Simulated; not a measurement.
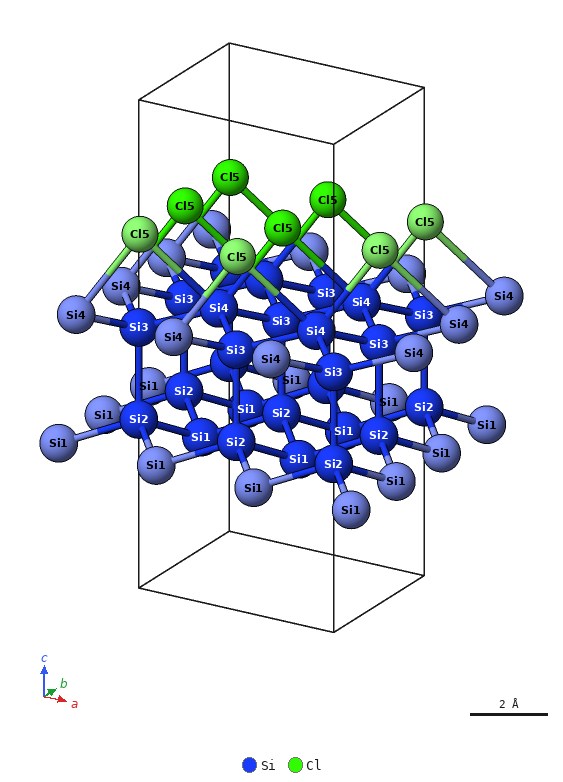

*The structure (ball-and-stick view of the 2 × 2 repeat of the cell, with the vacuum cut short, seen slightly off an axis; neighbours outside the cell are drawn fainter; atoms are numbered from 1 in the order of the input).*

# Single-point calculation, with input and output: Si4Cl (part 1 of 2)

System: Si4Cl (slab, 5 atoms in the cell).
Method: DFT PBE+D3(BJ), scalar-relativistic, plane waves, PAW, PAW set soft_1, spin-polarised.

The structure derives from an entry of the Crystallography Open Database. Figures and captions count atoms from 1; the log counts them from 0 in places.

## What the program printed
```
Engine: dft, aarch64-unknown-linux-gnu
Pseudopotentials: kind: paw
Pseudopotential: Si, paw, valence charge 4, recommended cutoff 420 eV (normal), [file]
Pseudopotential: Cl, paw, valence charge 7, recommended cutoff 420 eV (normal), [file]
Functional definition: PBE
  parameter kappa = 0.804
  parameter beta = 0.06672455060314922
  exchange = pbe_x(kappa = kappa, mu = beta*pi^2/3)
  correlation = pbe_c(beta = beta)
Crystal: 5 atoms, lattice volume = 267.349 Å³
Basis set: ecut = 420 eV, 5195 PW (Γ), exchange–correlation on 54×54×288 points (8 copies of the dense FFT grid, shifted against one another)
Bands: 17, of which v1, the nominal top of the filled ones, is band 12 counted from 1 (11 counted from 0)
Symmetry: 1 space group operations
k-points: 41 of 81 (time reversal used)
Non-local potential: Si, projectors of the file, l = 0: 2, l = 1: 2, l = 2: 1
Non-local potential: Cl, projectors of the file, l = 0: 2, l = 1: 2, l = 2: 1
PAW form: soft (Blöchl's): semilocal exchange-correlation on the pseudo side does not see the compensation charge
PAW one-centre angular grid: Si, 110 points (default); XC on 64 Gauss nodes
PAW one-centre angular grid: Cl, 110 points (default); XC on 64 Gauss nodes
Initial density: superposition of atomic densities (neutral atoms: chi_scale 0, normalization atom)
Starting moments: Σ|m| = 1 μB on 1 of 5 sites
Initial wavefunctions: pseudopotential atomic-orbital guess
Functional: x = pbe(κ = 0.804, μ = 0.2195149727645171), c = pbe(β = 0.06672455060314922)
SCF iter   1: F=—  HF=-3623.079753 eV  |F-HF|=—  |Δ(HF+E_count)|=         —  Δρ=1.92e-2 (↑1.36e-2 ↓1.92e-2)  dr2=3.96e0  dr2_m=2.08e-1  M=0.192 μB ∫|m|=0.265 μB  β_m=0.30  ethr=3.10e-3  p=0.000 e·Å  D=1.44e-7 V/Å  ΔV_dip=-0.00 eV  dr2_dipole=1.26e0  V_vac-E_F(+/−)=6.38/6.38 eV  ⟨swp⟩=11.5  Hψ=12459  notcnv=0
efield: sawtooth ramp at fractional position 0.8158 (placed from the atoms, in the widest stretch of the axis that holds none; the zero of the levels goes with the place), width 0.0400; the density the first Hamiltonian is built on has a dipole p = 0.000 e·Å; the dipole correction subtracts the counter field D = 1.44e-7 V/Å, which shifts the + side's vacuum level by -0.00 eV against the − side's; the planar-averaged density in the ramp window peaks in size at 2.6e-7 e/Å³
preconditioner: auto → LDOS  [metal: Δε(μ)=0.006 eV  Ē_g=8.187 eV  σ=0.050 eV  W_gap=0.07  n_scr=12 (ndim 8)  ℏωp=10.9 eV  f_vac=0.520  D(μ)=5.77/eV (n_scr^D=30)]
spin=Collinear: LDOS preconditioning applied to the charge; magnetization (m = ρ↑ − ρ↓) channel mixes plain (no charge-response kernel on spin).
SCF iter   2: F=—  HF=-3622.862531 eV  |F-HF|=—  |Δ(HF+E_count)|=   2.17e-1  Δρ=1.39e-2 (↑9.28e-3 ↓1.39e-2)  dr2=2.71e0  dr2_m=1.06e-1  M=0.229 μB ∫|m|=0.279 μB  β_m=0.30  ethr=3.10e-3  p=-0.021 e·Å  D=-1.44e-2 V/Å  ΔV_dip=0.30 eV  dr2_dipole=1.08e0  V_vac-E_F(+/−)=6.46/6.16 eV  ⟨swp⟩=1.0  Hψ=2050  notcnv=0  defer=6  κ⁻¹=1.0e0(r=1)
SCF iter   3: F=—  HF=-3622.573162 eV  |F-HF|=—  |Δ(HF+E_count)|=   2.89e-1  Δρ=6.71e-3 (↑5.13e-3 ↓6.71e-3)  dr2=8.02e-1  dr2_m=5.07e-2  M=0.292 μB ∫|m|=0.332 μB  β_m=0.30  ethr=3.10e-3  p=-0.098 e·Å  D=-6.65e-2 V/Å  ΔV_dip=1.40 eV  dr2_dipole=3.70e-1  V_vac-E_F(+/−)=6.83/5.44 eV  ⟨swp⟩=3.1  Hψ=2983  notcnv=0  defer=6  κ⁻¹=6.3e-3(r=2)
SCF iter   4: F=—  HF=-3622.533683 eV  |F-HF|=—  |Δ(HF+E_count)|=   3.95e-2  Δρ=4.52e-3 (↑3.25e-3 ↓4.52e-3)  dr2=1.49e-1  dr2_m=2.67e-2  M=0.359 μB ∫|m|=0.394 μB  β_m=0.30  ethr=3.10e-3  p=-0.146 e·Å  D=-9.87e-2 V/Å  ΔV_dip=2.07 eV  dr2_dipole=4.47e-2  V_vac-E_F(+/−)=7.27/5.19 eV  ⟨swp⟩=3.6  Hψ=3190  notcnv=0  defer=83  κ⁻¹=4.1e-4(r=3)
SCF iter   5: F=—  HF=-3622.542986 eV  |F-HF|=—  |Δ(HF+E_count)|=   9.30e-3  Δρ=3.76e-3 (↑2.57e-3 ↓3.76e-3)  dr2=1.26e-1  dr2_m=1.63e-2  M=0.416 μB ∫|m|=0.442 μB  β_m=0.30  ethr=6.49e-4  p=-0.150 e·Å  D=-1.02e-1 V/Å  ΔV_dip=2.14 eV  dr2_dipole=3.59e-2  V_vac-E_F(+/−)=7.29/5.15 eV  ⟨swp⟩=1.0  Hψ=1323  notcnv=0  defer=84  κ⁻¹=7.3e-5(r=4)
SCF iter   6: F=—  HF=-3622.541201 eV  |F-HF|=—  |Δ(HF+E_count)|=   1.79e-3  Δρ=2.82e-3 (↑1.94e-3 ↓2.82e-3)  dr2=5.38e-2  dr2_m=9.95e-3  M=0.473 μB ∫|m|=0.494 μB  β_m=0.30  ethr=5.50e-4  p=-0.173 e·Å  D=-1.17e-1 V/Å  ΔV_dip=2.46 eV  dr2_dipole=7.00e-3  V_vac-E_F(+/−)=7.44/4.98 eV  ⟨swp⟩=1.5  Hψ=1400  notcnv=0  defer=84  κ⁻¹=2.7e-5(r=5)
SCF iter   7: F=—  HF=-3622.547207 eV  |F-HF|=—  |Δ(HF+E_count)|=   6.01e-3  Δρ=2.47e-3 (↑1.60e-3 ↓2.47e-3)  dr2=4.44e-2  dr2_m=7.20e-3  M=0.540 μB ∫|m|=0.558 μB  β_m=0.30  ethr=2.34e-4  p=-0.176 e·Å  D=-1.19e-1 V/Å  ΔV_dip=2.50 eV  dr2_dipole=7.15e-3  V_vac-E_F(+/−)=7.45/4.95 eV  ⟨swp⟩=1.0  Hψ=1321  notcnv=0  defer=84  κ⁻¹=1.4e-5(r=6)
SCF iter   8: F=—  HF=-3622.550697 eV  |F-HF|=—  |Δ(HF+E_count)|=   3.49e-3  Δρ=1.80e-3 (↑1.54e-3 ↓1.80e-3)  dr2=1.53e-2  dr2_m=5.63e-3  M=0.611 μB ∫|m|=0.627 μB  β_m=0.30  ethr=1.93e-4  p=-0.189 e·Å  D=-1.28e-1 V/Å  ΔV_dip=2.69 eV  dr2_dipole=8.69e-5  V_vac-E_F(+/−)=7.49/4.80 eV  ⟨swp⟩=1.6  Hψ=1556  notcnv=0  defer=84  κ⁻¹=1.1e-5(r=7)
SCF iter   9: F=—  HF=-3622.555133 eV  |F-HF|=—  |Δ(HF+E_count)|=   4.44e-3  Δρ=1.53e-3 (↑1.31e-3 ↓1.53e-3)  dr2=4.87e-3  dr2_m=4.51e-3  M=0.652 μB ∫|m|=0.669 μB  β_m=0.30  ethr=6.66e-5  p=-0.182 e·Å  D=-1.23e-1 V/Å  ΔV_dip=2.59 eV  dr2_dipole=1.06e-3  V_vac-E_F(+/−)=7.40/4.81 eV  ⟨swp⟩=2.4  Hψ=2369  notcnv=0  defer=84  κ⁻¹=1.1e-5(r=8)
SCF iter  10: F=—  HF=-3622.560962 eV  |F-HF|=—  |Δ(HF+E_count)|=   5.83e-3  Δρ=1.25e-3 (↑1.25e-3 ↓1.10e-3)  dr2=9.50e-4  dr2_m=3.33e-3  M=0.682 μB ∫|m|=0.699 μB  β_m=1.20  ethr=2.12e-5  p=-0.188 e·Å  D=-1.27e-1 V/Å  ΔV_dip=2.67 eV  dr2_dipole=3.04e-4  V_vac-E_F(+/−)=7.42/4.75 eV  ⟨swp⟩=2.4  Hψ=2306  notcnv=0  defer=84
Mixer restart at iter 10: flushing history
spin-set hold released at iteration 10 (site moments contracting): the magnetisation degrees of freedom join the quasi-Newton model from the next iteration; the mixer history was flushed
SCF iter  11: F=—  HF=-3622.577428 eV  |F-HF|=—  |Δ(HF+E_count)|=   1.65e-2  Δρ=7.42e-4 (↑7.42e-4 ↓6.62e-4)  dr2=7.86e-4  dr2_m=1.10e-3  M=0.795 μB ∫|m|=0.817 μB  β_m=0.48  ethr=4.13e-6  p=-0.187 e·Å  D=-1.26e-1 V/Å  ΔV_dip=2.66 eV  dr2_dipole=3.02e-6  V_vac-E_F(+/−)=7.44/4.79 eV  ⟨swp⟩=3.0  Hψ=3440  notcnv=0  defer=84
density mixer auto → msr1: a metal under ldos (density of states about μ 0.70 of a free-electron gas's, 12 screened modes)
SCF iter  12: F=—  HF=-3622.579632 eV  |F-HF|=—  |Δ(HF+E_count)|=   2.20e-3  Δρ=5.65e-4 (↑5.65e-4 ↓5.22e-4)  dr2=4.82e-4  dr2_m=6.63e-4  M=0.815 μB ∫|m|=0.840 μB  β_m=0.74  ethr=3.42e-6  p=-0.186 e·Å  D=-1.26e-1 V/Å  ΔV_dip=2.64 eV  dr2_dipole=1.52e-5  V_vac-E_F(+/−)=7.44/4.80 eV  ⟨swp⟩=2.5  Hψ=2261  notcnv=0  defer=84
SCF iter  13: F=—  HF=-3622.583448 eV  |F-HF|=—  |Δ(HF+E_count)|=   3.82e-3  Δρ=2.04e-4 (↑1.69e-4 ↓2.04e-4)  dr2=4.10e-4  dr2_m=6.64e-5  M=0.886 μB ∫|m|=0.917 μB  β_m=0.87  ethr=2.09e-6  p=-0.184 e·Å  D=-1.25e-1 V/Å  ΔV_dip=2.62 eV  dr2_dipole=1.64e-4  V_vac-E_F(+/−)=7.44/4.82 eV  ⟨swp⟩=3.6  Hψ=3252  notcnv=0  defer=84
SCF iter  14: F=—  HF=-3622.583640 eV  |F-HF|=—  |Δ(HF+E_count)|=   1.92e-4  Δρ=1.31e-4 (↑1.03e-4 ↓1.31e-4)  dr2=8.92e-5  dr2_m=3.10e-5  M=0.896 μB ∫|m|=0.929 μB  β_m=0.93  ethr=1.78e-6  p=-0.185 e·Å  D=-1.25e-1 V/Å  ΔV_dip=2.63 eV  dr2_dipole=3.94e-5  V_vac-E_F(+/−)=7.45/4.82 eV  ⟨swp⟩=2.5  Hψ=2301  notcnv=0  defer=84
SCF iter  15: F=—  HF=-3622.583921 eV  |F-HF|=—  |Δ(HF+E_count)|=   2.82e-4  Δρ=7.16e-5 (↑6.51e-5 ↓7.16e-5)  dr2=6.77e-5  dr2_m=5.10e-6  M=0.918 μB ∫|m|=0.953 μB  β_m=0.78  ethr=3.88e-7  p=-0.185 e·Å  D=-1.25e-1 V/Å  ΔV_dip=2.64 eV  dr2_dipole=1.63e-5  V_vac-E_F(+/−)=7.46/4.82 eV  ⟨swp⟩=3.2  Hψ=2896  notcnv=0  defer=85
SCF iter  16: F=—  HF=-3622.583934 eV  |F-HF|=—  |Δ(HF+E_count)|=   1.23e-5  Δρ=2.29e-5 (↑2.29e-5 ↓1.70e-5)  dr2=6.99e-6  dr2_m=4.56e-7  M=0.925 μB ∫|m|=0.961 μB  β_m=0.77  ethr=2.94e-7  p=-0.185 e·Å  D=-1.25e-1 V/Å  ΔV_dip=2.64 eV  dr2_dipole=2.74e-6  V_vac-E_F(+/−)=7.46/4.82 eV  ⟨swp⟩=2.3  Hψ=2164  notcnv=0  defer=86
SCF iter  17: F=—  HF=-3622.583934 eV  |F-HF|=—  |Δ(HF+E_count)|=   4.28e-7  Δρ=6.88e-6 (↑5.35e-6 ↓6.88e-6)  dr2=3.45e-7  dr2_m=5.26e-8  M=0.926 μB ∫|m|=0.962 μB  β_m=0.79  ethr=3.04e-8  p=-0.186 e·Å  D=-1.26e-1 V/Å  ΔV_dip=2.64 eV  dr2_dipole=1.67e-8  V_vac-E_F(+/−)=7.46/4.82 eV  ⟨swp⟩=2.2  Hψ=2283  notcnv=0  defer=86
SCF iter  18: F=—  HF=-3622.583935 eV  |F-HF|=—  |Δ(HF+E_count)|=   4.63e-7  Δρ=1.66e-6 (↑1.38e-6 ↓1.66e-6)  dr2=1.38e-8  dr2_m=3.56e-9  M=0.927 μB ∫|m|=0.962 μB  β_m=0.86  ethr=4.35e-10  p=-0.186 e·Å  D=-1.26e-1 V/Å  ΔV_dip=2.64 eV  dr2_dipole=2.31e-9  V_vac-E_F(+/−)=7.46/4.82 eV  ⟨swp⟩=20.6  Hψ=15416  notcnv=0
SCF iter  19: F=—  HF=-3622.583935 eV  |F-HF|=—  |Δ(HF+E_count)|=   3.46e-8  Δρ=5.11e-7 (↑3.98e-7 ↓5.11e-7)  dr2=1.76e-9  dr2_m=3.04e-10  M=0.927 μB ∫|m|=0.962 μB  β_m=0.86  ethr=6.02e-11  p=-0.186 e·Å  D=-1.26e-1 V/Å  ΔV_dip=2.64 eV  dr2_dipole=4.52e-10  V_vac-E_F(+/−)=7.46/4.82 eV  ⟨swp⟩=9.7  Hψ=9415  notcnv=0
SCF iter  20: F=-3622.583935 eV  HF=-3622.583935 eV  |F-HF|=1.87e-10  |Δ(HF+E_count)|=   3.88e-9  Δρ=1.68e-7 (↑1.37e-7 ↓1.68e-7)  dr2=1.98e-10  dr2_m=3.75e-11  M=0.927 μB ∫|m|=0.962 μB  ethr=7.64e-12  p=-0.186 e·Å  D=-1.26e-1 V/Å  ΔV_dip=2.64 eV  dr2_dipole=1.59e-11  V_vac-E_F(+/−)=7.46/4.82 eV  ⟨swp⟩=8.6  Hψ=8389  notcnv=0
WARN: dispersion: an atom stands within reach of a switch of its C6 between two reference coordination numbers of its element: through that C6 alone, e_disp changes by 0.025 eV or more while the distances to its neighbours run over a stretch of 0.05 Å that contains this geometry (sites counted from 0 in the run's list of atoms or, in a supercell that it derives, in that cell's: here a list of 5) — site 3 (Si): coordination number 3.524 (about 3.37 to 3.68 with every neighbour 0.05 Å farther or nearer), switch near 3.404 between the references 3.868 (weight 0.71) and 2.941 (weight 0.29), e_disp changing by some 0.03 eV. This is how the published method behaves, and the energy and the forces stay consistent. Where you compare this geometry's total energy with another's, compare their components.e_disp too, and, where the geometries are yours to choose, keep both on one side of the switch, which a site's coordination number tells: a relaxation that ends in reach of it can search the other side under relax.adjacent_minimum: search, except where no move that the cell, the constraints and the symmetry allow carries the atom there
SCF 1 converged in 20 iterations: F = -3622.583935 eV  dr2 = 1.98e-10
  greatest PAW one-centre occupation: 0.912 electrons in one spin orbital (limit 2), on the Cl atom at site 4 (counted from 0), in its partial waves of l = 0
```

Cost: the PBE+D3(BJ) single point behind this (5 atoms in its input) needed 2.4 min of wall time on one thread of Arm Neoverse N1, with a peak memory of 0.61 GiB. Command: `dft run input.yaml --threads 1 --pin off --max-ram 3072MiB --backend cpu --events-out ev --progress --plain --runs-dir out`. The host was shared, and the program was a development build.
